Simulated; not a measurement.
# Ag3Sb: the band gap up the ladder of functionals

The gap of the published phase of Ag3Sb (Pmm2) is computed at one geometry with PBE, r2SCAN, HSE06.

The runs shown are made with an electronic-structure code. PAW datasets, plane waves. Spin-unpolarised throughout; all numbers are computed.

### 1 Starting point

The cell was relaxed beforehand with r2SCAN.

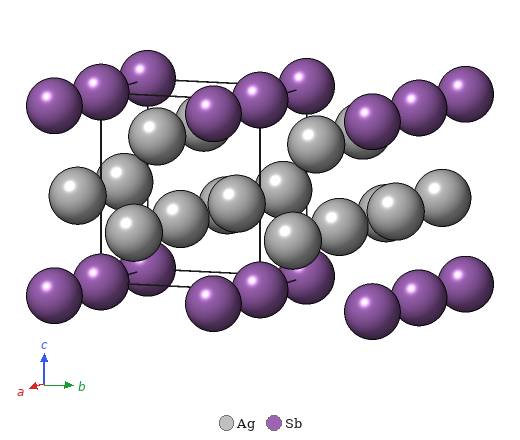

The cell seen slightly off an axis (silver light grey, antimony purple). 2×2×1 cells are drawn.

As a file:

Space group Pmm2 (No. 25). a = 3.301 Å, b = 4.644 Å, c = 5.165 Å, α = 90.00°, β = 90.00°, γ = 90.00°
| atom | site | symmetry | x | y | z |
| --- | --- | --- | --- | --- | --- |
| Ag | 1c | mm2 | 0.5000 | 0.0000 | 0.4937 |
| Ag | 1b | mm2 | 0.0000 | 0.5000 | 0.3560 |
| Ag | 1d | mm2 | 0.5000 | 0.5000 | 0.8270 |
| Sb | 1a | mm2 | 0.0000 | 0.0000 | 0.0033 |

### 2 Band structure with PBE

Contents of input.yaml:

```yaml
crystal:
  lattice:
    - [3.3014027958, 0.0, 0.0]
    - [0.0, 4.6438000633, 0.0]
    - [0.0, 0.0, 5.1653192501]
  atoms:
    - { symbol: Ag, position: [0.5, 0.0, 0.4937046313] }
    - { symbol: Ag, position: [0.0, 0.5, 0.355993476] }
    - { symbol: Ag, position: [0.5, 0.5, 0.826958381] }
    - { symbol: Sb, position: [0.0, 0.0, 0.0033435118] }
kpoints:
  mp_grid: { grid: [8, 6, 6] }
  band_path:
    path:
      - [[0.0, 0.0, 0.0], [0.5, 0.0, 0.0], [0.5, 0.5, 0.0], [0.0, 0.5, 0.0], [0.0, 0.0, 0.0], [0.0, 0.0, 0.5], [0.5, 0.0, 0.5], [0.5, 0.5, 0.5], [0.0, 0.5, 0.5], [0.0, 0.0, 0.5]]
      - [[0.5, 0.0, 0.0], [0.5, 0.0, 0.5]]
      - [[0.0, 0.5, 0.0], [0.0, 0.5, 0.5]]
      - [[0.5, 0.5, 0.0], [0.5, 0.5, 0.5]]
    npoints: 10
hamiltonian:
  xc: pbe
scf:
  occupations: { method: fermi_dirac, width: 0.02 }
  n_extra_bands: 5
output:
  forces: true
  stress: true
  eigenvalues: true
```

The run is started by

```sh
$ dft run input.yaml --threads 2 --pin off --max-ram 2211MiB --backend cpu --events-out ev --progress --plain --runs-dir out
```

The program printed:

```text
Warning: RAYON_NUM_THREADS=2 ignored (pool sized by the plan → 2); use --threads N
scf.n_extra_bands = 5 over 36 filled bands (N_el = 72.0): the run solves 41 bands
Engine: dft, x86_64-unknown-linux-gnu
Pseudopotentials: kind: paw
Pseudopotential: Ag, paw, valence charge 19, recommended cutoff 420 eV (normal), Ag.paw
Pseudopotential: Sb, paw, valence charge 15, recommended cutoff 420 eV (normal), Sb.paw
Functional definition: PBE
  parameter kappa = 0.804
  parameter beta = 0.06672455060314922
  exchange = pbe_x(kappa = kappa, mu = beta*pi^2/3)
  correlation = pbe_c(beta = beta)
Crystal: 4 atoms, lattice volume = 79.190 Å³
Basis set: ecut = 420 eV, 1549 PW (Γ), exchange–correlation on 48×64×72 points (8 copies of the dense FFT grid, shifted against one another)
Bands: 41, of which v1, the nominal top of the filled ones, is band 36 counted from 1 (35 counted from 0)
Symmetry: 4 space group operations
Space group: Pmm2 (ITA 25), of the structure as read, at distance tolerance 4.3e-5 Å
k-points: 80 of 288 (time reversal used)
Non-local potential: Ag, projectors of the file, l = 0: 3, l = 1: 2, l = 2: 2, l = 3: 1
Non-local potential: Sb, projectors of the file, l = 0: 2, l = 1: 2, l = 2: 2, l = 3: 2
PAW form: soft (Blöchl's): semilocal exchange-correlation on the pseudo side does not see the compensation charge
PAW one-centre angular grid: Ag, 590 points (default); XC on 64 Gauss nodes
PAW one-centre angular grid: Sb, 590 points (default); XC on 64 Gauss nodes
Initial density: superposition of atomic densities (neutral atoms: chi_scale 0, normalization atom), corrected by the library's trained network
Initial wavefunctions: pseudopotential atomic-orbital guess
Functional: x = pbe(κ = 0.804, μ = 0.2195149727645171), c = pbe(β = 0.06672455060314922)
SCF iter   1: F=—  HF=-29255.844114 eV  |F-HF|=—  |Δ(HF+E_count)|=         —  Δρ=1.86e-3  dr2=3.05e-3  ethr=1.77e-3  ⟨swp⟩=6.7  Hψ=11770  notcnv=0
preconditioner: auto → Kerker (q_TF=auto, 2.685 Å⁻¹)  [metal: Δε(μ)=0.027 eV  Ē_g=8.198 eV  σ=0.020 eV  W_gap=0.31  n_scr=28 (ndim 8)  ℏωp=25.7 eV  f_vac=0.000  D(μ)=1.43/eV (n_scr^D=4)]
SCF iter   2: F=—  HF=-29255.844177 eV  |F-HF|=—  |Δ(HF+E_count)|=   6.26e-5  Δρ=1.11e-3  dr2=1.17e-3  ethr=4.23e-6  ⟨swp⟩=2.1  Hψ=5605  notcnv=0  defer=16
SCF iter   3: F=—  HF=-29255.844239 eV  |F-HF|=—  |Δ(HF+E_count)|=   6.18e-5  Δρ=3.18e-4  dr2=1.80e-4  ethr=1.62e-6  ⟨swp⟩=2.0  Hψ=4746  notcnv=0  defer=16
SCF iter   4: F=—  HF=-29255.844206 eV  |F-HF|=—  |Δ(HF+E_count)|=   3.31e-5  Δρ=1.17e-4  dr2=1.43e-5  ethr=2.49e-7  ⟨swp⟩=2.0  Hψ=4748  notcnv=0  defer=16
SCF iter   5: F=—  HF=-29255.844213 eV  |F-HF|=—  |Δ(HF+E_count)|=   7.17e-6  Δρ=4.25e-5  dr2=2.37e-6  ethr=1.99e-8  ⟨swp⟩=2.0  Hψ=4663  notcnv=0  defer=16
SCF iter   6: F=—  HF=-29255.844212 eV  |F-HF|=—  |Δ(HF+E_count)|=   3.58e-7  Δρ=1.54e-5  dr2=2.16e-7  ethr=3.29e-9  ⟨swp⟩=2.0  Hψ=4703  notcnv=0  defer=16
SCF iter   7: F=-29255.844212 eV  HF=-29255.844212 eV  |F-HF|=1.57e-8  |Δ(HF+E_count)|=   2.82e-8  Δρ=5.94e-6  dr2=2.96e-8  ethr=1.39e-10  ⟨swp⟩=6.8  Hψ=11917  notcnv=0
SCF 1 converged in 7 iterations: F = -29255.844212 eV  dr2 = 2.96e-8
NSCF: frozen V_eff on 124 k-points
SCF converged after 7 iterations
Free energy (F): -29255.844212 eV
Harris-Foulkes:  -29255.844212 eV  (|F-HF|=1.57e-8)
Internal energy: -29255.842332 eV  (E = F + TS)
E sigma→0 (E₀):  -29255.843272 eV
Entropy (-TS):   -0.001881 eV (-0.470 meV/atom)
Fermi energy:    15.299346 eV
--- Per-component energies (eV) ---
  E_band       = -922.190353
  E_kinetic    = 1788.861541
  E_local      = -8632.546909  (includes V_loc(G=0)·N_el)
  E_nonlocal   = 603.074342
  E_hartree    = 3924.474399
  E_xc         = -692.947044
  E_vxc        = -800.799983  (∫ρ·V_xc dr)
  E_paw        = -16281.964995  (= ΣΔE_a)
  E_vpaw       = -1729.718070  (= ΣTr[D̂ρ^β])
  E_aug_tail   = 0.000958  (compensation charges beyond the density's cutoff)
  E_ewald      = -9964.794623
  E_smearing   = -0.001881  (= −TS)
  E_closure    = 0.000000  (closes the sum)
  Σ components = -29255.844212   (vs F -29255.844212, Δ=0.00e0)
--- Forces (eV/Å), atoms counted from 1 ---
  atom   1  Ag     0.00000000     0.00000000     0.00584993
  atom   2  Ag     0.00000000     0.00000000    -0.04605708
  atom   3  Ag     0.00000000     0.00000000     0.10900110
  atom   4  Sb     0.00000000     0.00000000    -0.06879542
  max |Σ_I F_I| component: 1.47e-6 eV/Å
--- Stress (GPa, compression-positive) ---
        1.419269       0.000000       0.000000
        0.000000       2.496079       0.000000
        0.000000       0.000000       1.897737
  P = ⅓ Tr σ = 1.9377 GPa (19.377 kbar)
--- Band table (eV; the first three rows and the last of 80) ---
  k-point 0: bands = ["-76.9312", "-76.8761", "-76.7947", "-40.4640", "-40.4056", "-40.3907", "-40.3780", "-40.3660", "-40.3386", "-40.2808", "-40.2708", "-40.2281", "-13.9992", "-13.9391", "-13.9267", "-13.9257", "-13.9251", "3.9191", "9.0890", "9.4612", "9.5099", "9.6310", "10.0906", "10.2434", "10.4989", "10.8347", "10.9250", "10.9444", "10.9490", "11.0899", "11.3117", "11.8573", "12.0060", "12.6016", "12.7853", "13.4279", "16.2469", "17.7600", "19.8919", "20.1591", "22.0121"]
  k-point 1: bands = ["-76.9312", "-76.8761", "-76.7947", "-40.4639", "-40.4044", "-40.3906", "-40.3776", "-40.3662", "-40.3387", "-40.2807", "-40.2724", "-40.2282", "-13.9992", "-13.9390", "-13.9267", "-13.9255", "-13.9251", "4.0051", "9.0667", "9.3592", "9.5049", "9.7066", "10.1007", "10.3165", "10.3200", "10.6959", "10.8631", "10.9232", "10.9333", "11.0858", "11.1780", "11.7369", "11.9442", "12.0102", "13.2179", "14.5724", "16.3372", "17.9541", "19.0158", "19.5492", "22.8321"]
  k-point 2: bands = ["-76.9312", "-76.8761", "-76.7948", "-40.4637", "-40.4022", "-40.3902", "-40.3764", "-40.3665", "-40.3387", "-40.2806", "-40.2759", "-40.2285", "-13.9991", "-13.9388", "-13.9267", "-13.9251", "-13.9250", "4.1993", "8.5925", "9.3992", "9.6314", "9.8265", "10.1221", "10.1772", "10.3464", "10.5201", "10.7820", "10.8879", "10.9012", "11.0833", "11.0971", "11.4375", "11.4469", "12.0182", "14.0699", "15.3151", "17.2111", "17.6830", "18.3889", "19.2961", "22.8298"]
  k-point 79: bands = ["-76.9303", "-76.8753", "-76.7943", "-40.4623", "-40.4097", "-40.4043", "-40.3790", "-40.3705", "-40.3390", "-40.2893", "-40.2740", "-40.2354", "-13.9667", "-13.9543", "-13.9252", "-13.9230", "-13.9064", "6.1112", "9.1762", "9.2941", "9.6234", "9.8682", "10.1492", "10.4364", "10.5643", "10.8726", "10.9219", "11.1386", "11.4184", "11.4647", "11.4671", "11.6542", "11.7656", "11.9322", "13.0668", "13.4025", "15.1095", "16.5309", "16.6065", "17.3218", "22.1252"]
```

Run time: 11 s. Hardware: 2 threads of Intel Xeon 6975P-C (Granite Rapids), shared host; peak memory 0.52 GiB.

Band energies at the special points (eV, zero at the top of v, the last band that the electrons fill by count):

| point | v−1 | v | c | c+1 |
| --- | --- | --- | --- | --- |
| Γ | -3.40 | -2.76 | 0.06 | 1.57 |
| X | -0.54 | -0.21 | 0.39 | 0.60 |
| S | -2.62 | -2.15 | 0.24 | 1.65 |
| Y | -3.46 | -1.22 | -0.88 | 1.69 |
| Z | -1.56 | -0.84 | 0.77 | 1.56 |
| U | -2.89 | -2.08 | 0.41 | 1.80 |
| R | -3.12 | -2.78 | -1.08 | 0.35 |
| T | -4.26 | -4.06 | 3.11 | 4.39 |

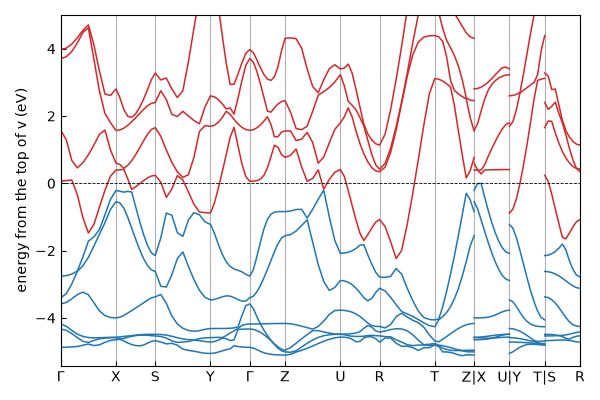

PBE bands near the gap: v and below blue, c and above red.

With PBE the last filled band overlaps the next by 2.23 eV, so there is no gap.

[end of part 1 of 2]
